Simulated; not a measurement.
**Single-point calculation, with input and output: BeF$_{2}$ (charge −0.5)**

The run: single-point calculation of BeF$_{2}$ (P3₁21, 9 atoms in the cell, total charge −0.5). Method and program: DFT PBE, scalar-relativistic, plane waves, PAW, no spin polarisation.

The structure derives from an entry of the Crystallography Open Database. Figures and captions count atoms from 1; the log counts them from 0 in places.

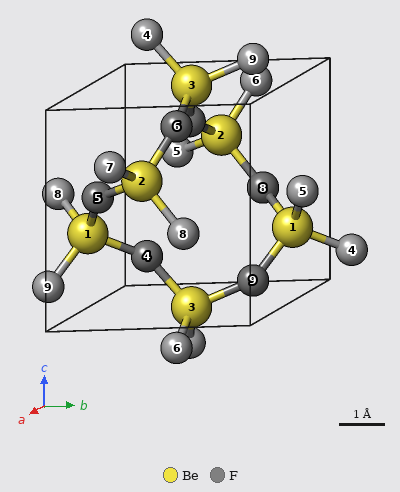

Figure 1. The structure as given in the input (ball-and-stick view of the cell of the calculation, seen slightly off an axis; neighbours outside the cell are drawn fainter; atoms are numbered from 1 in the order of the input). Near neighbours in the crystal (not all of them lie inside the picture): Be has 4 F at 1.53 Å; F has 2 Be at 1.53 Å.

Input file:
```yaml
crystal:
  lattice:
    - [4.688, 0.0, 0.0]
    - [-2.344, 4.0599270929, 0.0]
    - [0.0, 0.0, 5.185]
  atoms:
    - { symbol: Be, position: [0.47, 0.0, 0.3333333333] }
    - { symbol: Be, position: [0.0, 0.47, 0.6666666667] }
    - { symbol: Be, position: [0.53, 0.53, 0.0] }
    - { symbol: F, position: [0.419, 0.269, 0.213] }
    - { symbol: F, position: [0.731, 0.15, 0.5463333333] }
    - { symbol: F, position: [0.85, 0.581, 0.8796666667] }
    - { symbol: F, position: [0.269, 0.419, 0.787] }
    - { symbol: F, position: [0.15, 0.731, 0.4536666667] }
    - { symbol: F, position: [0.581, 0.85, 0.1203333333] }
total_charge: -0.5
basis:
  ecutwfc: 500
  fft_grid_basis: typed
kpoints:
  mp_grid: { grid: [6, 6, 6] }
hamiltonian:
  xc: pbe
  pseudopotentials: { kind: paw }
scf:
  occupations: { method: gaussian, width: 0.05 }
output:
  forces: true
  stress: true
  eigenvalues: true
  bader: true
  write_density: true
  volumetric_format: npy
```

Hardware: 2 threads of Arm Neoverse N1, 98 GiB of memory available, shared host.

Command:
```bash
dft run input.yaml --threads 2 --pin off --max-ram 4096MiB --backend cpu --events-out ev --progress --plain --runs-dir out
```

What the program printed:
```
Engine: dft, aarch64-unknown-linux-gnu
Pseudopotentials: kind: paw
Pseudopotential: Be, paw, valence charge 2, recommended cutoff 420 eV (normal), Be.paw
Pseudopotential: F, paw, valence charge 7, recommended cutoff 420 eV (normal), F.paw
Functional definition: PBE
  parameter kappa = 0.804
  parameter beta = 0.06672455060314922
  exchange = pbe_x(kappa = kappa, mu = beta*pi^2/3)
  correlation = pbe_c(beta = beta)
Crystal: 9 atoms, lattice volume = 98.686 Å³
Basis set: ecut = 500 eV, 2557 PW (Γ), exchange–correlation on 72×72×80 points (8 copies of the dense FFT grid, shifted against one another)
Bands: 34, of which v1, the nominal top of the filled ones, is band 24 counted from 1 (23 counted from 0)
Symmetry: 6 space group operations
Space group: P3121 (ITA 152), of the structure as read, at distance tolerance 4.6e-5 Å
k-points: 34 of 216 (time reversal used)
Non-local potential: Be, projectors of the file, l = 0: 2, l = 1: 2, l = 2: 1
Non-local potential: F, projectors of the file, l = 0: 2, l = 1: 2, l = 2: 1
PAW form: soft (Blöchl's): semilocal exchange-correlation on the pseudo side does not see the compensation charge
PAW one-centre angular grid: Be, 110 points (default); XC on 64 Gauss nodes
PAW one-centre angular grid: F, 110 points (default); XC on 64 Gauss nodes
Initial density: superposition of atomic densities (neutral atoms scaled as one to the charged cell's electrons: chi_scale 0, normalization atom), corrected by the library's trained network
Initial wavefunctions: pseudopotential atomic-orbital guess
Functional: x = pbe(κ = 0.804, μ = 0.2195149727645171), c = pbe(β = 0.06672455060314922)
SCF iter   1: F=—  HF=-5137.349767 eV  |F-HF|=—  |Δ(HF+E_count)|=         —  Δρ=3.76e-2  dr2=1.01e0  ethr=1.77e-3  ⟨swp⟩=7.2  Hψ=5760  notcnv=0  defer=16
preconditioner: auto → Resta (q_TF=auto, 2.424 Å⁻¹)  ε∞=3.0  [insulator: Δε(μ)=0.115 eV  Ē_g=15.886 eV  σ=0.050 eV  W_gap=0.81  n_scr=22 (ndim 8)  ℏωp=22.6 eV  f_vac=0.213  D(μ)=0.50/eV (n_scr^D=0)  ε∞_Penn≈3.0]
SCF iter   2: F=—  HF=-5137.035150 eV  |F-HF|=—  |Δ(HF+E_count)|=   3.15e-1  Δρ=7.55e-3  dr2=4.85e-2  ethr=1.77e-3  ⟨swp⟩=2.0  Hψ=2224  notcnv=0  defer=133
SCF iter   3: F=—  HF=-5137.041633 eV  |F-HF|=—  |Δ(HF+E_count)|=   6.48e-3  Δρ=3.99e-3  dr2=2.03e-2  ethr=1.00e-4  ⟨swp⟩=2.0  Hψ=1229  notcnv=0  defer=99
automatic band count: iteration 3 solves 33 bands in place of 34: the levels show a gap, and the empty bands left out lie too high to hold charge; the band table lists the bands solved (type scf.n_extra_bands for more)
SCF iter   4: F=—  HF=-5137.049753 eV  |F-HF|=—  |Δ(HF+E_count)|=   8.12e-3  Δρ=5.31e-4  dr2=3.00e-4  ethr=4.18e-5  ⟨swp⟩=2.0  Hψ=1650  notcnv=0  defer=99
SCF iter   5: F=—  HF=-5137.050508 eV  |F-HF|=—  |Δ(HF+E_count)|=   7.56e-4  Δρ=9.25e-5  dr2=5.21e-6  ethr=6.19e-7  ⟨swp⟩=2.0  Hψ=1954  notcnv=0  defer=99
SCF iter   6: F=—  HF=-5137.050527 eV  |F-HF|=—  |Δ(HF+E_count)|=   1.88e-5  Δρ=2.05e-5  dr2=3.99e-7  ethr=1.08e-8  ⟨swp⟩=2.3  Hψ=1788  notcnv=0  defer=99
SCF iter   7: F=-5137.050528 eV  HF=-5137.050528 eV  |F-HF|=3.20e-8  |Δ(HF+E_count)|=   1.03e-6  Δρ=3.64e-6  dr2=1.45e-8  ethr=2.06e-10  ⟨swp⟩=10.1  Hψ=5318  notcnv=0
SCF 1 converged in 7 iterations: F = -5137.050528 eV  dr2 = 1.45e-8
  greatest PAW one-centre occupation: 0.930 electrons in one spin orbital (limit 2), on the F atom at site 6 (counted from 0), in its partial waves of l = 0
```

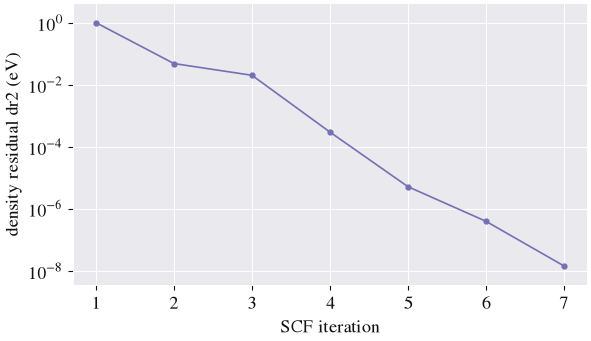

Figure 2. Convergence of the self-consistent field: density residual dr2 against the SCF iteration. The residual falls at every step.

```
SCF converged after 7 iterations
Free energy (F): -5137.050528 eV
Harris-Foulkes:  -5137.050528 eV  (|F-HF|=3.20e-8)
Internal energy: -5137.049862 eV  (E = F + TS)
E sigma→0 (E₀):  -5137.050195 eV
Entropy (-TS):   -0.000666 eV (-0.074 meV/atom)
Fermi energy:    8.164423 eV
--- Per-component energies (eV) ---
  E_band       = -384.139808
  E_kinetic    = 1316.210963
  E_local      = -4161.571374  (includes V_loc(G=0)·N_el)
  E_nonlocal   = 457.963746
  E_hartree    = 1544.959512
  E_xc         = -541.267987
  E_vxc        = -680.120525  (∫ρ·V_xc dr)
  E_paw        = -1386.872596  (= ΣΔE_a)
  E_vpaw       = -406.549500  (= ΣTr[D̂ρ^β])
  E_aug_tail   = 0.006428  (compensation charges beyond the density's cutoff)
  E_ewald      = -2366.478553
  E_smearing   = -0.000666  (= −TS)
  E_closure    = -0.000000  (closes the sum)
  E_deformation_potential = -4.839701  (in the stress; not in F)
  Σ components = -5137.050528   (vs F -5137.050528, Δ=0.00e0)
--- Forces (eV/Å), atoms counted from 1 ---
  atom   1  Be     0.03862546     0.00000000    -0.00000000
  atom   2  Be    -0.01931273     0.03345063    -0.00000000
  atom   3  Be    -0.01931273    -0.03345063    -0.00000000
  atom   4  F     -0.37837296    -0.05750735     0.17203164
  atom   5  F      0.23898931    -0.29892692     0.17203164
  atom   6  F      0.13938365     0.35643427     0.17203164
  atom   7  F      0.13938365    -0.35643427    -0.17203164
  atom   8  F     -0.37837296     0.05750735    -0.17203164
  atom   9  F      0.23898931     0.29892692    -0.17203164
  max |Σ_I F_I| component: 2.78e-17 eV/Å
--- Stress (GPa, compression-positive) ---
        8.792794       0.000000       0.000000
        0.000000       8.792794       0.000000
        0.000000      -0.000000       8.498779
  P = ⅓ Tr σ = 8.6948 GPa (86.948 kbar)
--- Band table (eV; the first three rows and the last of 34) ---
  k-point 0: bands = ["-22.6839", "-21.9595", "-21.9595", "-21.7059", "-21.6751", "-21.6751", "-6.1387", "-6.1387", "-5.3244", "-5.0873", "-5.0873", "-5.0019", "-3.4810", "-3.4810", "-3.2757", "-3.2342", "-2.1945", "-2.1945", "-2.1270", "-2.0795", "-2.0795", "-1.8388", "-1.6539", "-1.6539", "6.8505", "11.4708", "11.4708", "12.0804", "12.0804", "13.8153", "14.6210", "15.5004", "15.5004"]
  k-point 1: bands = ["-22.6544", "-22.1142", "-21.8355", "-21.7055", "-21.6861", "-21.6638", "-6.3741", "-5.8735", "-5.3520", "-5.2631", "-5.0657", "-4.8577", "-3.5271", "-3.3622", "-3.2466", "-3.1014", "-2.3389", "-2.2487", "-2.2388", "-2.1481", "-2.0500", "-1.8080", "-1.6602", "-1.5766", "7.0867", "10.6479", "11.8018", "12.1241", "12.5441", "13.7711", "14.6202", "15.0261", "15.5006"]
  k-point 2: bands = ["-22.5694", "-22.2812", "-21.7559", "-21.7039", "-21.6947", "-21.6551", "-6.5320", "-5.6397", "-5.4161", "-5.3567", "-5.2021", "-4.6330", "-3.4100", "-3.3014", "-3.1531", "-2.8332", "-2.5640", "-2.5249", "-2.3128", "-2.2788", "-2.0906", "-1.7257", "-1.6015", "-1.5572", "7.7307", "9.6512", "11.9056", "12.4817", "13.1206", "13.5410", "14.4380", "14.6328", "15.1495"]
  k-point 33: bands = ["-22.3458", "-22.0825", "-22.0825", "-21.7648", "-21.7152", "-21.7152", "-5.9254", "-5.9254", "-5.5886", "-4.9551", "-4.9551", "-4.8856", "-3.7570", "-3.3148", "-3.3148", "-2.7368", "-2.7368", "-2.6330", "-2.0938", "-2.0270", "-2.0270", "-1.8840", "-1.8198", "-1.8198", "10.8719", "10.8719", "11.0523", "11.5071", "11.5071", "12.6031", "14.5202", "14.5202", "15.0922"]
--- Bader charges: 9 sites ---
  site symbol  charge [e]  shift [e]
     0     Be      1.7633     0.0003
     1     Be      1.7633     0.0003
     2     Be      1.7633     0.0003
     3      F     -0.9650     0.0002
     4      F     -0.9650     0.0002
     5      F     -0.9650     0.0002
     6      F     -0.9650     0.0002
     7      F     -0.9650     0.0002
     8      F     -0.9650     0.0002
  estimated error of the sums over rays = 2.8e-4 e
```

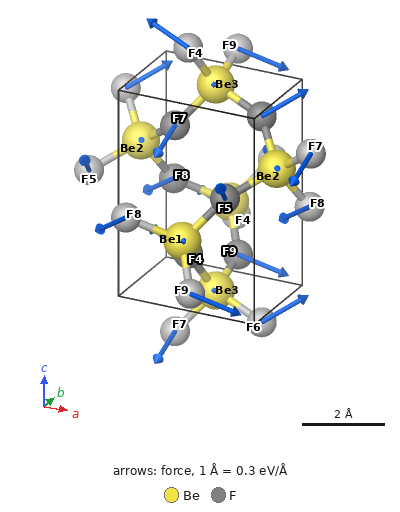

Figure 3. Forces on the atoms as blue arrows (ball-and-stick view of the cell of the calculation, seen slightly off an axis; neighbours outside the cell are drawn fainter; atoms are numbered from 1 in the order of the input). The largest act on all 6 F atoms (0.42 eV/Å). The geometry is not a stationary point of this energy.

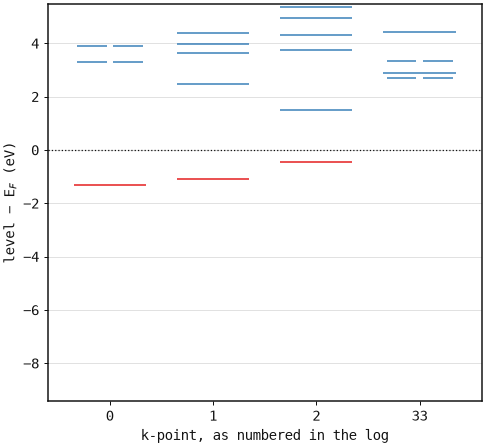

Figure 4. Kohn–Sham levels near the Fermi level (dotted) at the few k-points that the log prints; levels within 0.02 eV of each other stand side by side. The system is metallic on the full mesh.

Key numbers:

| quantity | value |
| --- | --- |
| outcome | converged |
| space group (tolerance 0.01 Å) | P3₁21 (152) |
| electrons treated | 48.500 |
| free energy | −5137.0505 eV |
| Fermi energy | 8.164 eV |
| gap on the k-point mesh | none (metallic) |
| pressure | 8.69 GPa |
| largest force (length of the vector) | 0.420 eV/Å |
| wall time | 65 s (CPU time 2.2 min) |
| peak memory | 0.38 GiB |
